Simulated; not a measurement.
# Run report: YMn₂, geometry relaxation (part 1 of 3)

System: YMn₂ (Fd-3m, 6 atoms in the cell).
Method: DFT PBE, scalar-relativistic, plane waves, PAW, spin-polarised.

The structure derives from an entry of the Crystallography Open Database. Figures and captions count atoms from 1; the log counts them from 0 in places.

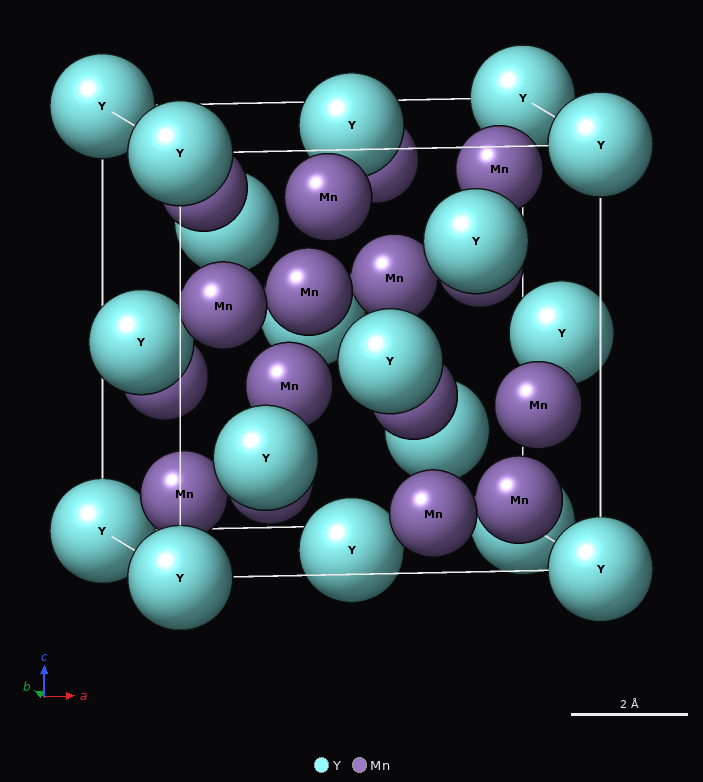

Fig. 1: The structure as given in the input (spheres-only view of the cell 4 times as large as that of the calculation, set on its symmetry axes, seen slightly off an axis). An atom can appear more than once, as a periodic image.

**Input**
```yaml
crystal:
  lattice:
    - [0.0, 3.6899477115, 3.6899477115]
    - [3.6899477115, 0.0, 3.6899477115]
    - [3.6899477115, 3.6899477115, 0.0]
  atoms:
    - { symbol: "Y", position: [0.0, 0.0, 0.0] }
    - { symbol: "Y", position: [0.25, 0.25, 0.25] }
    - { symbol: Mn, position: [0.625, 0.625, 0.625], spin: 2.59 }
    - { symbol: Mn, position: [0.125, 0.625, 0.625], spin: 2.59 }
    - { symbol: Mn, position: [0.625, 0.625, 0.125], spin: 2.59 }
    - { symbol: Mn, position: [0.625, 0.125, 0.625], spin: -3.01 }
basis:
  ecutwfc: 420
  ecutrho_ratio: 4
kpoints:
  mp_grid: { grid: [10, 10, 10] }
hamiltonian:
  xc: pbe
scf:
  occupations: { method: gaussian, width: 0.05 }
output:
  forces: true
  stress: true
  eigenvalues: true
  populations: true
magnetization:
  spin_polarized: true
relax:
  f_tol: 0.04
  max_steps: 40
  cell: { stress_tol: 0.4, fix: [volume] }
```

Hardware: 8 threads of Intel Xeon (Granite Rapids), 32 GiB of memory available, shared host.

Run as:
```bash
dft run input.yaml --threads 8 --pin off --max-ram 22528MiB --backend cpu --events-out ev --progress --plain --runs-dir out
```

**What the program printed**
```
Engine: dft, x86_64-unknown-linux-gnu
Pseudopotentials: kind: paw
Pseudopotential: Y, paw, valence charge 11, recommended cutoff 420 eV (normal), Y.paw
Pseudopotential: Mn, paw, valence charge 15, recommended cutoff 420 eV (normal), Mn.paw
Functional definition: PBE
  parameter kappa = 0.804
  parameter beta = 0.06672455060314922
  exchange = pbe_x(kappa = kappa, mu = beta*pi^2/3)
  correlation = pbe_c(beta = beta)
Crystal: 6 atoms, lattice volume = 100.483 Å³
Basis set: ecut = 420 eV, 1989 PW (Γ), exchange–correlation on 72×72×72 points (8 copies of the dense FFT grid, shifted against one another)
Bands: 56, of which v1, the nominal top of the filled ones, is band 41 counted from 1 (40 counted from 0)
Symmetry: 12 space group operations
Space group: R-3m (ITA 166), of the structure as read, at distance tolerance 4.6e-5 Å
Magnetic group: BNS 166.97 (UNI 1327), of the structure as read, at distance tolerance 4.6e-5 Å
k-points: 116 of 1000
Non-local potential: Y, projectors of the file, l = 0: 3, l = 1: 2, l = 2: 2, l = 3: 1
Non-local potential: Mn, projectors of the file, l = 0: 3, l = 1: 2, l = 2: 3, l = 3: 1
PAW form: soft (Blöchl's): semilocal exchange-correlation on the pseudo side does not see the compensation charge
PAW one-centre angular grid: Y, 590 points (default); XC on 64 Gauss nodes
PAW one-centre angular grid: Mn, 590 points (default); XC on 64 Gauss nodes
Initial density: superposition of atomic densities (chi_scale 0.1, normalization cell)
Starting moments: Σ|m| = 10.78 μB on 4 of 6 sites
Initial wavefunctions: pseudopotential atomic-orbital guess
Functional: x = pbe(κ = 0.804, μ = 0.2195149727645171), c = pbe(β = 0.06672455060314922)
SCF iter   1: F=—  HF=-23292.510037 eV  |F-HF|=—  |Δ(HF+E_count)|=         —  Δρ=4.42e-2 (↑4.42e-2 ↓3.79e-2)  dr2=4.47e0  dr2_m=2.60e-1  M=3.820 μB ∫|m|=10.209 μB  β_m=0.30  ethr=3.10e-3  ⟨swp⟩=5.3  Hψ=40310  notcnv=0  defer=75
Mixer restart at iter 1: flushing history
preconditioner: auto → Kerker (q_TF=auto, 2.637 Å⁻¹)  [metal: Δε(μ)=0.002 eV  Ē_g=9.466 eV  σ=0.050 eV  W_gap=0.03  n_scr=26 (ndim 8)  ℏωp=25.1 eV  f_vac=0.000  D(μ)=9.16/eV (n_scr^D=112)]
spin=Collinear: Kerker preconditioning applied to the charge; magnetization (m = ρ↑ − ρ↓) channel mixes plain (no charge-response kernel on spin).
SCF iter   2: F=—  HF=-23290.374905 eV  |F-HF|=—  |Δ(HF+E_count)|=    2.14e0  Δρ=1.56e-2 (↑1.41e-2 ↓1.56e-2)  dr2=9.56e-1  dr2_m=6.99e-2  M=3.988 μB ∫|m|=10.474 μB  β_m=0.33  ethr=3.10e-3  ⟨swp⟩=2.4  Hψ=20730  notcnv=0  defer=1544
SCF iter   3: F=—  HF=-23290.876998 eV  |F-HF|=—  |Δ(HF+E_count)|=   5.02e-1  Δρ=1.21e-2 (↑1.20e-2 ↓1.21e-2)  dr2=1.02e0  dr2_m=3.68e-2  M=3.983 μB ∫|m|=10.497 μB  β_m=0.67  ethr=1.17e-3  ⟨swp⟩=2.0  Hψ=14792  notcnv=0  defer=1544
SCF iter   4: F=—  HF=-23292.127628 eV  |F-HF|=—  |Δ(HF+E_count)|=    1.25e0  Δρ=6.72e-3 (↑6.39e-3 ↓6.72e-3)  dr2=4.19e-1  dr2_m=6.18e-3  M=3.826 μB ∫|m|=10.326 μB  β_m=0.83  ethr=1.17e-3  ⟨swp⟩=3.0  Hψ=20598  notcnv=0  defer=1544
SCF iter   5: F=—  HF=-23292.026703 eV  |F-HF|=—  |Δ(HF+E_count)|=   1.01e-1  Δρ=1.10e-2 (↑1.10e-2 ↓6.37e-3)  dr2=2.93e-1  dr2_m=7.83e-3  M=3.679 μB ∫|m|=10.129 μB  β_m=0.80  ethr=5.11e-4  ⟨swp⟩=2.4  Hψ=20517  notcnv=0  defer=1836
SCF iter   6: F=—  HF=-23292.081852 eV  |F-HF|=—  |Δ(HF+E_count)|=         —  Δρ=9.55e-3 (↑9.55e-3 ↓9.25e-3)  dr2=1.63e-1  dr2_m=4.42e-2  M=3.666 μB ∫|m|=9.896 μB  β_m=0.80  ethr=3.57e-4  ⟨swp⟩=2.2  Hψ=17047  notcnv=0  defer=1836
Mixer restart at iter 6: flushing history
SCF iter   7: F=—  HF=-23292.104109 eV  |F-HF|=—  |Δ(HF+E_count)|=   2.23e-2  Δρ=8.82e-3 (↑8.82e-3 ↓6.83e-3)  dr2=1.03e-1  dr2_m=2.07e-2  M=3.783 μB ∫|m|=10.154 μB  β_m=0.62  ethr=1.99e-4  ⟨swp⟩=3.0  Hψ=24677  notcnv=0  defer=1835
SCF iter   8: F=—  HF=-23292.074733 eV  |F-HF|=—  |Δ(HF+E_count)|=   2.94e-2  Δρ=1.44e-3 (↑1.44e-3 ↓7.47e-4)  dr2=2.37e-3  dr2_m=2.26e-4  M=3.731 μB ∫|m|=10.015 μB  β_m=0.81  ethr=1.26e-4  ⟨swp⟩=2.3  Hψ=20081  notcnv=0  defer=1746
SCF iter   9: F=—  HF=-23292.074216 eV  |F-HF|=—  |Δ(HF+E_count)|=   5.17e-4  Δρ=1.16e-3 (↑1.16e-3 ↓5.95e-4)  dr2=2.08e-3  dr2_m=1.25e-4  M=3.733 μB ∫|m|=9.997 μB  β_m=0.91  ethr=2.89e-6  ⟨swp⟩=2.0  Hψ=18540  notcnv=0  defer=1746
SCF iter  10: F=—  HF=-23292.074203 eV  |F-HF|=—  |Δ(HF+E_count)|=   1.30e-5  Δρ=3.77e-4 (↑3.38e-4 ↓3.77e-4)  dr2=2.91e-4  dr2_m=2.97e-5  M=3.721 μB ∫|m|=9.973 μB  β_m=0.74  ethr=2.54e-6  ⟨swp⟩=2.4  Hψ=22151  notcnv=0  defer=1746
SCF iter  11: F=—  HF=-23292.074134 eV  |F-HF|=—  |Δ(HF+E_count)|=   6.87e-5  Δρ=2.07e-4 (↑7.43e-5 ↓2.07e-4)  dr2=3.53e-5  dr2_m=1.20e-5  M=3.723 μB ∫|m|=9.971 μB  β_m=0.77  ethr=3.55e-7  ⟨swp⟩=2.0  Hψ=22685  notcnv=0  defer=1746
SCF iter  12: F=—  HF=-23292.074132 eV  |F-HF|=—  |Δ(HF+E_count)|=   1.87e-6  Δρ=6.93e-5 (↑2.88e-5 ↓6.93e-5)  dr2=3.64e-6  dr2_m=1.73e-6  M=3.722 μB ∫|m|=9.970 μB  β_m=0.88  ethr=4.31e-8  ⟨swp⟩=2.0  Hψ=19886  notcnv=0  defer=1746
SCF iter  13: F=—  HF=-23292.074132 eV  |F-HF|=—  |Δ(HF+E_count)|=   4.22e-7  Δρ=9.28e-6 (↑9.28e-6 ↓3.36e-6)  dr2=4.25e-8  dr2_m=3.31e-8  M=3.722 μB ∫|m|=9.970 μB  β_m=0.94  ethr=4.43e-9  ⟨swp⟩=2.0  Hψ=20215  notcnv=0  defer=1746
SCF iter  14: F=-23292.074132 eV  HF=-23292.074132 eV  |F-HF|=3.37e-8  |Δ(HF+E_count)|=   5.81e-9  Δρ=3.72e-6 (↑3.72e-6 ↓1.94e-6)  dr2=3.54e-8  dr2_m=1.15e-9  M=3.722 μB ∫|m|=9.970 μB  ethr=5.19e-11  ⟨swp⟩=8.1  Hψ=50435  notcnv=0
SCF 1 converged in 14 iterations: F = -23292.074132 eV  dr2 = 3.54e-8
  greatest PAW one-centre occupation: 1.000 electrons in one spin orbital (limit 2), on the Mn atom at site 4 (counted from 0), in its partial waves of l = 1
relax step   1: F+E_penalty+E_count = -23292.07413191 eV  Δ(F+E_penalty+E_count) = +0.000e0 eV  max|allowed force component| = 1.957e-2 eV/Å  Δτ_max = 0.0000 Å  P = +0.714 GPa  Ω = 100.483 Å³  fix = [volume]  reactions: volume +0.714 GPa  (14 SCF iters, dr2 threshold 1.00e-7 eV, accepted)
Basis set: ecut = 420 eV, 1999 PW (Γ), exchange–correlation on 72×72×72 points (8 copies of the dense FFT grid, shifted against one another)
Initial density: handed on by an earlier stage of this run
Starting moments: Σ|m| = 10.78 μB on 4 of 6 sites; this step starts from the density that it was given
Initial wavefunctions: those handed on with the density
iter 1 solved again at ethr=2.91e-5 eV; its pass at ethr=3.10e-3 eV (dr2=2.39e-2 eV) is discarded
SCF iter   1: F=—  HF=-23292.177525 eV  |F-HF|=—  |Δ(HF+E_count)|=         —  Δρ=4.80e-3 (↑2.81e-3 ↓4.80e-3)  dr2=2.41e-2  dr2_m=8.72e-3  M=3.783 μB ∫|m|=10.010 μB  β_m=0.30  ethr=2.91e-5  ⟨swp⟩=2.2  Hψ=73394  notcnv=0
preconditioner: auto → Kerker (q_TF=auto, 2.637 Å⁻¹)  [metal: Δε(μ)=0.002 eV  Ē_g=9.267 eV  σ=0.050 eV  W_gap=0.02  n_scr=26 (ndim 8)  ℏωp=25.1 eV  f_vac=0.000  D(μ)=6.24/eV (n_scr^D=58)]
spin=Collinear: Kerker preconditioning applied to the charge; magnetization (m = ρ↑ − ρ↓) channel mixes plain (no charge-response kernel on spin).
SCF iter   2: F=—  HF=-23292.177587 eV  |F-HF|=—  |Δ(HF+E_count)|=   6.21e-5  Δρ=2.96e-3 (↑2.13e-3 ↓2.96e-3)  dr2=8.14e-3  dr2_m=4.03e-3  M=3.781 μB ∫|m|=10.029 μB  β_m=0.50  ethr=2.91e-5  ⟨swp⟩=2.0  Hψ=17313  notcnv=0
SCF iter   3: F=—  HF=-23292.179641 eV  |F-HF|=—  |Δ(HF+E_count)|=   2.05e-3  Δρ=1.54e-3 (↑1.16e-3 ↓1.54e-3)  dr2=1.73e-3  dr2_m=1.28e-3  M=3.794 μB ∫|m|=10.051 μB  β_m=0.62  ethr=9.93e-6  ⟨swp⟩=2.2  Hψ=18197  notcnv=0
SCF iter   4: F=—  HF=-23292.180140 eV  |F-HF|=—  |Δ(HF+E_count)|=   4.99e-4  Δρ=4.52e-4 (↑4.52e-4 ↓3.03e-4)  dr2=2.99e-4  dr2_m=9.01e-5  M=3.806 μB ∫|m|=10.071 μB  β_m=0.81  ethr=2.11e-6  ⟨swp⟩=2.1  Hψ=20692  notcnv=0
SCF iter   5: F=—  HF=-23292.180177 eV  |F-HF|=—  |Δ(HF+E_count)|=   3.73e-5  Δρ=1.98e-4 (↑1.98e-4 ↓1.72e-4)  dr2=7.51e-5  dr2_m=6.33e-6  M=3.809 μB ∫|m|=10.071 μB  β_m=0.84  ethr=3.65e-7  ⟨swp⟩=2.0  Hψ=17265  notcnv=0
SCF iter   6: F=—  HF=-23292.180193 eV  |F-HF|=—  |Δ(HF+E_count)|=   1.58e-5  Δρ=1.59e-4 (↑1.24e-4 ↓1.59e-4)  dr2=3.85e-5  dr2_m=6.24e-6  M=3.806 μB ∫|m|=10.069 μB  β_m=0.69  ethr=9.15e-8  ⟨swp⟩=2.0  Hψ=21274  notcnv=0
SCF iter   7: F=—  HF=-23292.180191 eV  |F-HF|=—  |Δ(HF+E_count)|=   2.69e-6  Δρ=3.82e-5 (↑3.06e-5 ↓3.82e-5)  dr2=3.83e-6  dr2_m=1.59e-7  M=3.806 μB ∫|m|=10.071 μB  β_m=0.84  ethr=4.69e-8  ⟨swp⟩=2.0  Hψ=20397  notcnv=0
SCF iter   8: F=—  HF=-23292.180192 eV  |F-HF|=—  |Δ(HF+E_count)|=   1.54e-6  Δρ=9.04e-6 (↑9.04e-6 ↓8.39e-6)  dr2=1.99e-7  dr2_m=3.02e-8  M=3.805 μB ∫|m|=10.071 μB  β_m=0.92  ethr=4.67e-9  ⟨swp⟩=2.0  Hψ=21861  notcnv=0
SCF iter   9: F=-23292.180192 eV  HF=-23292.180192 eV  |F-HF|=7.31e-8  |Δ(HF+E_count)|=   6.72e-8  Δρ=4.59e-6 (↑4.59e-6 ↓4.13e-6)  dr2=7.96e-8  dr2_m=1.15e-9  M=3.805 μB ∫|m|=10.072 μB  ethr=2.43e-10  ⟨swp⟩=3.3  Hψ=48377  notcnv=0
SCF 2 converged in 9 iterations: F = -23292.180192 eV  dr2 = 7.96e-8
relax step   2: F+E_penalty+E_count = -23292.18019211 eV  Δ(F+E_penalty+E_count) = -1.061e-1 eV  max|allowed force component| = 2.010e-1 eV/Å  Δτ_max = 0.0209 Å  P = +0.575 GPa  Ω = 100.483 Å³  energy of the carried Pulay correction = +9.212e-6 eV  fix = [volume]  reactions: volume +0.575 GPa  (9 SCF iters, dr2 threshold 6.00e-7 eV, accepted)
Basis set: ecut = 420 eV, 1933 PW (Γ), exchange–correlation on 72×72×72 points (8 copies of the dense FFT grid, shifted against one another)
iter 1 solved again at ethr=7.73e-5 eV; its pass at ethr=3.10e-3 eV (dr2=6.34e-2 eV) is discarded
```
